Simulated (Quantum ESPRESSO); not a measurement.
# Mn2As: which magnetic order is lowest, part 2 of 2

Does Mn2As prefer parallel or opposed moments, or none?

Quantum ESPRESSO 7.5; PBE; plane waves with GBRV 1.5 PBE potentials, no spin-orbit coupling.

So far, absolute magnetization (μB): step 2 (run 1, typed as ferro ++++) 11.3; step 3 (run 2, typed as antiferro +−+−) 12.3.

## Step 4: Start 3: antiferro q=(0,0,1/2) +−−++−−+

The cell is doubled to 12 atoms to hold this order. The wavevector q is in fractions of the reciprocal vectors of the crystal's primitive cell, as the cells of these inputs are built from it; moments change sign between cells as cos(2π q·R).

The input, pw.in:

```
&CONTROL
  calculation = 'scf'
  prefix = 'pwscf'
  outdir = './tmp'
  pseudo_dir = './pseudo'
  disk_io = 'nowf'
/
&SYSTEM
  ibrav = 0
  celldm(1) = 8
  nat = 12
  ntyp = 3
  ecutwfc = 40
  ecutrho = 280
  nbnd = 87
  occupations = 'smearing'
  smearing = 'fd'
  degauss = 0.00367493
  nspin = 2
  starting_magnetization(1) = 0.2333
  starting_magnetization(2) = -0.2333
  starting_magnetization(3) = 0
/
&ELECTRONS
  conv_thr = 2.4d-08
  electron_maxstep = 150
  mixing_beta = 0.3
/
ATOMIC_SPECIES
Mn1    54.9380 mn_pbe_v1.5.uspp.F.UPF
Mn2    54.9380 mn_pbe_v1.5.uspp.F.UPF
As     74.9216 as_pbe_v1.uspp.F.UPF
CELL_PARAMETERS alat
   0.8902972204643    0.0000000000000    0.0000000000000
   0.0000000000000    0.8902972204643    0.0000000000000
   0.0000000000000    0.0000000000000    2.9659251526001
ATOMIC_POSITIONS crystal
Mn1     0.0000000000    0.0000000000    0.0000000000
Mn2     0.0000000000    0.0000000000    0.5000000000
Mn2     0.5000000000    0.5000000000    0.0000000000
Mn1     0.5000000000    0.5000000000    0.5000000000
Mn1     0.5000000000    0.0000000000    0.3350000000
Mn2     0.5000000000    0.0000000000    0.8350000000
Mn2     0.0000000000    0.5000000000    0.1650000000
Mn1     0.0000000000    0.5000000000    0.6650000000
As      0.5000000000    0.0000000000    0.1325000000
As      0.5000000000    0.0000000000    0.6325000000
As      0.0000000000    0.5000000000    0.3675000000
As      0.0000000000    0.5000000000    0.8675000000
K_POINTS automatic
8 8 4 0 0 0
```

Run with:

```bash
OMP_NUM_THREADS=1 mpirun -n 4 pw.x -nk 4 -in pw.in > pw.out
```

The log of the run:

```text
     [... lines left out ...]
Program PWSCF v.7.5 starts
     [... lines left out ...]
     number of atoms/cell      =           12
     [... lines left out ...]
     number of electrons       =       140.00
     number of Kohn-Sham states=           87
     kinetic-energy cutoff     =      40.0000  Ry
     charge density cutoff     =     280.0000  Ry
     scf convergence threshold =      2.4E-08
     [... lines left out ...]
      8 Sym. Ops. (no inversion) found
     [... lines left out ...]
     number of k points=    45  Fermi-Dirac smearing, width (Ry)=  0.0037
     [... lines left out ...]
     iteration # 45     ecut=    40.00 Ry     beta= 0.30
     [... lines left out ...]
     Magnetic moment per site  (integrated on atomic sphere of radius R)
     atom   1 (R=0.245)  charge= 13.3565  magn=  2.5889
     atom   2 (R=0.245)  charge= 13.3565  magn= -2.5888
     atom   3 (R=0.245)  charge= 13.3802  magn= -2.1040
     atom   4 (R=0.245)  charge= 13.3801  magn=  2.1033
     atom   5 (R=0.245)  charge= 13.2002  magn=  3.3814
     atom   6 (R=0.245)  charge= 13.2002  magn= -3.3815
     atom   7 (R=0.245)  charge= 13.2002  magn= -3.3815
     atom   8 (R=0.245)  charge= 13.2002  magn=  3.3814
     atom   9 (R=0.245)  charge=  2.9160  magn= -0.0144
     atom  10 (R=0.245)  charge=  2.9160  magn=  0.0144
     atom  11 (R=0.245)  charge=  2.9160  magn=  0.0144
     atom  12 (R=0.245)  charge=  2.9160  magn= -0.0144
     [... lines left out ...]
     the Fermi energy is    13.8467 ev
!    total energy              =   -1850.85099411 Ry
     estimated scf accuracy    <          9.4E-09 Ry
     smearing contrib. (-TS)   =      -0.00649006 Ry
     [... lines left out ...]
     total magnetization       =    -0.00 Bohr mag/cell
     absolute magnetization    =    24.89 Bohr mag/cell
     convergence has been achieved in  45 iterations
```

It took 16 min on 4 MPI ranks of Arm Neoverse V2, shared host; peak memory 1.4 GiB; 65 min of CPU time.

Spin moment in the atom's sphere by atom:

```csv
atom,spin moment in the atom's sphere (μB)
Mn1,2.59
Mn2,-2.59
Mn3,-2.10
Mn4,2.10
Mn5,3.38
Mn6,-3.38
Mn7,-3.38
Mn8,3.38
As9,-0.01
As10,0.01
As11,0.01
As12,-0.01
```

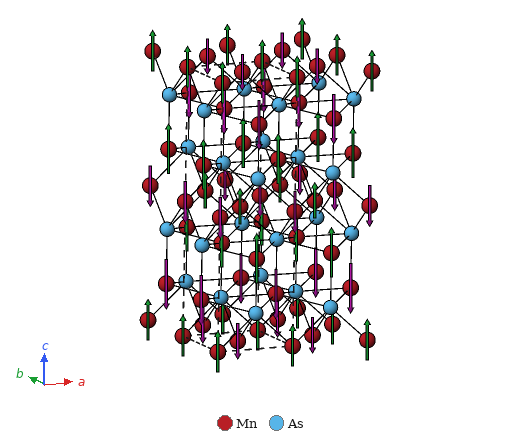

Spin moment in the atom's sphere as arrows, the longest 3.38 μB. Up and down stand for the sign. Arrows give size and sign along the axis of quantisation, drawn up and down the page. The two directions have two colours. 2×2×1 cells are drawn. Some periodic images of atoms are drawn too.

This step gave:

| Quantity | Value |
| --- | --- |
| smearing term TS | 0.08830 eV |
| magnetization | 0 μB |
| absolute magnetization | 24.89 μB |
| final state | antiferromagnetic |

## Step 5: Run 4 (antiferro q=(0,0,1/2) +−+−+−−+)

This order needs a doubled cell of 12 atoms.

pw.in, as its differences from that of step 4:

```diff
@@ -39,4 +39,4 @@
 Mn2     0.0000000000    0.0000000000    0.5000000000
-Mn2     0.5000000000    0.5000000000    0.0000000000
-Mn1     0.5000000000    0.5000000000    0.5000000000
+Mn1     0.5000000000    0.5000000000    0.0000000000
+Mn2     0.5000000000    0.5000000000    0.5000000000
 Mn1     0.5000000000    0.0000000000    0.3350000000
```

The log of the run:

```text
     [... lines left out ...]
Program PWSCF v.7.5 starts
     [... lines left out ...]
     number of atoms/cell      =           12
     [... lines left out ...]
     number of electrons       =       140.00
     number of Kohn-Sham states=           87
     kinetic-energy cutoff     =      40.0000  Ry
     charge density cutoff     =     280.0000  Ry
     scf convergence threshold =      2.4E-08
     [... lines left out ...]
     16 Sym. Ops., with inversion, found ( 8 have fractional translation)
     [... lines left out ...]
     number of k points=    45  Fermi-Dirac smearing, width (Ry)=  0.0037
     [... lines left out ...]
     iteration # 22     ecut=    40.00 Ry     beta= 0.30
     [... lines left out ...]
     Magnetic moment per site  (integrated on atomic sphere of radius R)
     atom   1 (R=0.245)  charge= 13.3759  magn=  2.0053
     atom   2 (R=0.245)  charge= 13.3759  magn= -2.0051
     atom   3 (R=0.245)  charge= 13.3759  magn=  2.0053
     atom   4 (R=0.245)  charge= 13.3759  magn= -2.0051
     atom   5 (R=0.245)  charge= 13.1887  magn=  3.4367
     atom   6 (R=0.245)  charge= 13.1886  magn= -3.4367
     atom   7 (R=0.245)  charge= 13.1886  magn= -3.4367
     atom   8 (R=0.245)  charge= 13.1887  magn=  3.4367
     atom   9 (R=0.245)  charge=  2.9142  magn= -0.0525
     atom  10 (R=0.245)  charge=  2.9142  magn=  0.0525
     atom  11 (R=0.245)  charge=  2.9142  magn=  0.0525
     atom  12 (R=0.245)  charge=  2.9142  magn= -0.0525
     [... lines left out ...]
     the Fermi energy is    13.7682 ev
!    total energy              =   -1850.90926900 Ry
     estimated scf accuracy    <          8.0E-09 Ry
     smearing contrib. (-TS)   =      -0.00541498 Ry
     [... lines left out ...]
     total magnetization       =     0.00 Bohr mag/cell
     absolute magnetization    =    23.67 Bohr mag/cell
     convergence has been achieved in  22 iterations
```

Elapsed: 8.1 min, on 4 MPI ranks; peak memory 1.4 GiB.

Read from the output:

```yaml
smearing_term_ts: 0.07367 eV
magnetization: 0 μB
absolute_magnetization: 23.67 μB
final_state: antiferromagnetic
largest_moment: 3.437 μB
```

## Step 6: Run 5 (antiferro q=(1/2,1/2,1/2) +−+−+−+−)

This order needs a doubled cell of 12 atoms.

The input, pw.in:

```
&CONTROL
  calculation = 'scf'
  prefix = 'pwscf'
  outdir = './tmp'
  pseudo_dir = './pseudo'
  disk_io = 'nowf'
/
&SYSTEM
  ibrav = 0
  celldm(1) = 8
  nat = 12
  ntyp = 3
  ecutwfc = 40
  ecutrho = 280
  nbnd = 87
  occupations = 'smearing'
  smearing = 'fd'
  degauss = 0.00367493
  nspin = 2
  starting_magnetization(1) = 0.2333
  starting_magnetization(2) = -0.2333
  starting_magnetization(3) = 0
/
&ELECTRONS
  conv_thr = 2.4d-08
  electron_maxstep = 150
  mixing_beta = 0.3
/
ATOMIC_SPECIES
Mn1    54.9380 mn_pbe_v1.5.uspp.F.UPF
Mn2    54.9380 mn_pbe_v1.5.uspp.F.UPF
As     74.9216 as_pbe_v1.uspp.F.UPF
CELL_PARAMETERS alat
   1.7805944409286    0.0000000000000    0.0000000000000
   0.8902972204643    0.8902972204643    0.0000000000000
   0.8902972204643    0.0000000000000    1.4829625763001
ATOMIC_POSITIONS crystal
Mn1     0.0000000000    0.0000000000    0.0000000000
Mn2     0.5000000000    0.0000000000    0.0000000000
Mn1     0.0000000000    0.5000000000    0.0000000000
Mn2     0.5000000000    0.5000000000    0.0000000000
Mn1     0.9150000000    0.0000000000    0.6700000000
Mn2     0.4150000000    0.0000000000    0.6700000000
Mn1     0.5850000000    0.5000000000    0.3300000000
Mn2     0.0850000000    0.5000000000    0.3300000000
As      0.1175000000    0.0000000000    0.2650000000
As      0.6175000000    0.0000000000    0.2650000000
As      0.3825000000    0.5000000000    0.7350000000
As      0.8825000000    0.5000000000    0.7350000000
K_POINTS automatic
4 8 8 0 0 0
```

The log of the run:

```text
     [... lines left out ...]
Program PWSCF v.7.5 starts
     [... lines left out ...]
     number of atoms/cell      =           12
     [... lines left out ...]
     number of electrons       =       140.00
     number of Kohn-Sham states=           87
     kinetic-energy cutoff     =      40.0000  Ry
     charge density cutoff     =     280.0000  Ry
     scf convergence threshold =      2.4E-08
     [... lines left out ...]
      4 Sym. Ops. (no inversion) found ( 2 have fractional translation)
     [... lines left out ...]
     number of k points=    55  Fermi-Dirac smearing, width (Ry)=  0.0037
     [... lines left out ...]
     iteration # 21     ecut=    40.00 Ry     beta= 0.30
     [... lines left out ...]
     Magnetic moment per site  (integrated on atomic sphere of radius R)
     atom   1 (R=0.245)  charge= 13.3748  magn=  2.3545
     atom   2 (R=0.245)  charge= 13.3758  magn= -2.3547
     atom   3 (R=0.245)  charge= 13.3748  magn=  2.3545
     atom   4 (R=0.245)  charge= 13.3758  magn= -2.3547
     atom   5 (R=0.245)  charge= 13.2004  magn=  3.4137
     atom   6 (R=0.245)  charge= 13.2005  magn= -3.4137
     atom   7 (R=0.245)  charge= 13.2004  magn=  3.4137
     atom   8 (R=0.245)  charge= 13.2005  magn= -3.4137
     atom   9 (R=0.245)  charge=  2.9168  magn= -0.0099
     atom  10 (R=0.245)  charge=  2.9168  magn=  0.0099
     atom  11 (R=0.245)  charge=  2.9168  magn= -0.0099
     atom  12 (R=0.245)  charge=  2.9168  magn=  0.0099
     [... lines left out ...]
     the Fermi energy is    13.7087 ev
!    total energy              =   -1850.84371563 Ry
     estimated scf accuracy    <       0.00000001 Ry
     smearing contrib. (-TS)   =      -0.00597595 Ry
     [... lines left out ...]
     total magnetization       =     0.00 Bohr mag/cell
     absolute magnetization    =    24.99 Bohr mag/cell
     convergence has been achieved in  21 iterations
```

The job ended after 11 min (4 MPI ranks; peak memory 1.5 GiB).

This step gave:

* smearing term TS: 0.08131 eV
* magnetization: 0 μB
* absolute magnetization: 24.99 μB
* final state: antiferromagnetic
* largest moment: 3.414 μB

## Step 7: Run 6 (antiferro q=(0,1/2,1/2) +−+−−++−)

The cell is doubled to 12 atoms to hold this order.

The input, pw.in:

```
&CONTROL
  calculation = 'scf'
  prefix = 'pwscf'
  outdir = './tmp'
  pseudo_dir = './pseudo'
  disk_io = 'nowf'
/
&SYSTEM
  ibrav = 0
  celldm(1) = 8
  nat = 12
  ntyp = 3
  ecutwfc = 40
  ecutrho = 280
  nbnd = 87
  occupations = 'smearing'
  smearing = 'fd'
  degauss = 0.00367493
  nspin = 2
  starting_magnetization(1) = 0.2333
  starting_magnetization(2) = -0.2333
  starting_magnetization(3) = 0
/
&ELECTRONS
  conv_thr = 2.4d-08
  electron_maxstep = 150
  mixing_beta = 0.3
/
ATOMIC_SPECIES
Mn1    54.9380 mn_pbe_v1.5.uspp.F.UPF
Mn2    54.9380 mn_pbe_v1.5.uspp.F.UPF
As     74.9216 as_pbe_v1.uspp.F.UPF
CELL_PARAMETERS alat
   0.8902972204643    0.0000000000000    0.0000000000000
   0.0000000000000    1.7805944409286    0.0000000000000
   0.0000000000000    0.8902972204643    1.4829625763001
ATOMIC_POSITIONS crystal
Mn1     0.0000000000    0.0000000000    0.0000000000
Mn2     0.0000000000    0.5000000000    0.0000000000
Mn1     0.5000000000    0.2500000000    0.0000000000
Mn2     0.5000000000    0.7500000000    0.0000000000
Mn2     0.5000000000    0.6650000000    0.6700000000
Mn1     0.5000000000    0.1650000000    0.6700000000
Mn1     0.0000000000    0.0850000000    0.3300000000
Mn2     0.0000000000    0.5850000000    0.3300000000
As      0.5000000000    0.8675000000    0.2650000000
As      0.5000000000    0.3675000000    0.2650000000
As      0.0000000000    0.8825000000    0.7350000000
As      0.0000000000    0.3825000000    0.7350000000
K_POINTS automatic
8 4 8 0 0 0
```

The log of the run:

```text
     [... lines left out ...]
Program PWSCF v.7.5 starts
     [... lines left out ...]
     number of atoms/cell      =           12
     [... lines left out ...]
     number of electrons       =       140.00
     number of Kohn-Sham states=           87
     kinetic-energy cutoff     =      40.0000  Ry
     charge density cutoff     =     280.0000  Ry
     scf convergence threshold =      2.4E-08
     [... lines left out ...]
      4 Sym. Ops., with inversion, found ( 2 have fractional translation)
     [... lines left out ...]
     number of k points=    90  Fermi-Dirac smearing, width (Ry)=  0.0037
     [... lines left out ...]
     iteration # 22     ecut=    40.00 Ry     beta= 0.30
     [... lines left out ...]
     Magnetic moment per site  (integrated on atomic sphere of radius R)
     atom   1 (R=0.245)  charge= 13.3760  magn=  2.4895
     atom   2 (R=0.245)  charge= 13.3760  magn= -2.4895
     atom   3 (R=0.245)  charge= 13.3760  magn=  2.4895
     atom   4 (R=0.245)  charge= 13.3760  magn= -2.4895
     atom   5 (R=0.245)  charge= 13.1996  magn= -3.4226
     atom   6 (R=0.245)  charge= 13.1997  magn=  3.4226
     atom   7 (R=0.245)  charge= 13.1997  magn=  3.4226
     atom   8 (R=0.245)  charge= 13.1996  magn= -3.4226
     atom   9 (R=0.245)  charge=  2.9132  magn=  0.0062
     atom  10 (R=0.245)  charge=  2.9132  magn= -0.0062
     atom  11 (R=0.245)  charge=  2.9132  magn= -0.0062
     atom  12 (R=0.245)  charge=  2.9132  magn=  0.0062
     [... lines left out ...]
     the Fermi energy is    13.7882 ev
!    total energy              =   -1850.84095098 Ry
     estimated scf accuracy    <       0.00000002 Ry
     smearing contrib. (-TS)   =      -0.00641206 Ry
     [... lines left out ...]
     total magnetization       =    -0.00 Bohr mag/cell
     absolute magnetization    =    25.58 Bohr mag/cell
     convergence has been achieved in  22 iterations
```

Elapsed: 16 min, on 4 MPI ranks; peak memory 2 GiB.

Numbers from this step:

* smearing term TS: 0.08724 eV
* magnetization: 0 μB
* absolute magnetization: 25.58 μB
* final state: antiferromagnetic
* largest moment: 3.423 μB

## Step 8: Start 7: no spin polarisation

The input, pw.in:

```
&CONTROL
  calculation = 'scf'
  prefix = 'pwscf'
  outdir = './tmp'
  pseudo_dir = './pseudo'
  disk_io = 'nowf'
/
&SYSTEM
  ibrav = 0
  celldm(1) = 8
  nat = 6
  ntyp = 2
  ecutwfc = 40
  ecutrho = 280
  nbnd = 46
  occupations = 'smearing'
  smearing = 'fd'
  degauss = 0.00367493
/
&ELECTRONS
  conv_thr = 1.2d-08
  electron_maxstep = 150
  mixing_beta = 0.3
/
ATOMIC_SPECIES
Mn     54.9380 mn_pbe_v1.5.uspp.F.UPF
As     74.9216 as_pbe_v1.uspp.F.UPF
CELL_PARAMETERS alat
   0.8902972204643    0.0000000000000    0.0000000000000
   0.0000000000000    0.8902972204643    0.0000000000000
   0.0000000000000    0.0000000000000    1.4829625763001
ATOMIC_POSITIONS crystal
Mn      0.0000000000    0.0000000000    0.0000000000
Mn      0.5000000000    0.5000000000    0.0000000000
Mn      0.5000000000    0.0000000000    0.6700000000
Mn      0.0000000000    0.5000000000    0.3300000000
As      0.5000000000    0.0000000000    0.2650000000
As      0.0000000000    0.5000000000    0.7350000000
K_POINTS automatic
8 8 8 0 0 0
```

The log of the run:

```text
     [... lines left out ...]
Program PWSCF v.7.5 starts
     [... lines left out ...]
     number of atoms/cell      =            6
     [... lines left out ...]
     number of electrons       =        70.00
     number of Kohn-Sham states=           46
     kinetic-energy cutoff     =      40.0000  Ry
     charge density cutoff     =     280.0000  Ry
     scf convergence threshold =      1.2E-08
     [... lines left out ...]
     16 Sym. Ops., with inversion, found ( 8 have fractional translation)
     [... lines left out ...]
     number of k points=    75  Fermi-Dirac smearing, width (Ry)=  0.0037
     [... lines left out ...]
     iteration # 17     ecut=    40.00 Ry     beta= 0.30
     [... lines left out ...]
     the Fermi energy is    13.3524 ev
!    total energy              =    -925.27283066 Ry
     estimated scf accuracy    <          1.1E-09 Ry
     smearing contrib. (-TS)   =      -0.00604089 Ry
     [... lines left out ...]
     convergence has been achieved in  17 iterations
```

Run time: 51 s. Hardware: 4 MPI ranks; peak memory 0.55 GiB; 3.4 min of CPU time.

Numbers from this step:

```yaml
smearing_term_ts: 0.08219 eV
final_state: non-magnetic (no spin polarisation)
```

## Step 9: Ranking

An order is kept where moments of 0.15 μB or more survive with the typed signs; meshes match where a doubled cell samples the same k points as the first cell.

Orders:

```csv
start,final state,typed order kept,energy over the lowest (meV a seeded atom),largest site moment (μB),net moment (μB a cell of the first run),mesh matched,CPU time (s)
ferro ++++,ferromagnetic,yes,109.9,3.244,10.56,yes,469.6
antiferro +-+-,antiferromagnetic,yes,87.17,3.371,0,yes,874.6
"antiferro q=(0,0,1/2) +--++--+",antiferromagnetic,yes,99.11,3.381,0,yes,3895
"antiferro q=(0,0,1/2) +-+-+--+",antiferromagnetic,yes,0,3.437,0,yes,1952
"antiferro q=(1/2,1/2,1/2) +-+-+-+-",antiferromagnetic,yes,111.5,3.414,0,yes,2687
"antiferro q=(0,1/2,1/2) +-+--++-",antiferromagnetic,yes,116.2,3.423,0,yes,3775
no spin polarisation,non-magnetic,-,618.4,0,0,yes,201.8
```

## Step 10: What came out

| Item | Value |
| --- | --- |
| lowest state found | antiferromagnetic (from antiferro q=(0,0,1/2) +-+-+--+) |
| largest site moment | 3.44 μB |
| next state with moments | antiferromagnetic, 87.2 meV a seeded atom higher |
| state without moments | 618 meV a seeded atom higher |

Forming the moments gains more than four times the spread of the orders, as local moments do. Only these 7 starts were compared; other wavevectors, canted and longer-period orders were not.

[Logs and program files are shortened in this print: banners, set-up blocks, solver, clock and traceback lines can be left out without a mark of their own.]

[Logs are printed without paths, hosts, clocks, repeated set-up lines and the standing remarks that a program may print on its own settings, such as how far it seeks lower states.]

[Hosts, paths, dates, database ids (printed as entryN), source tags and the programs' standing remarks are cut or masked in the printed files.]

[Where a cell is said to come from a database of computed structures, the database is the Materials Project.]
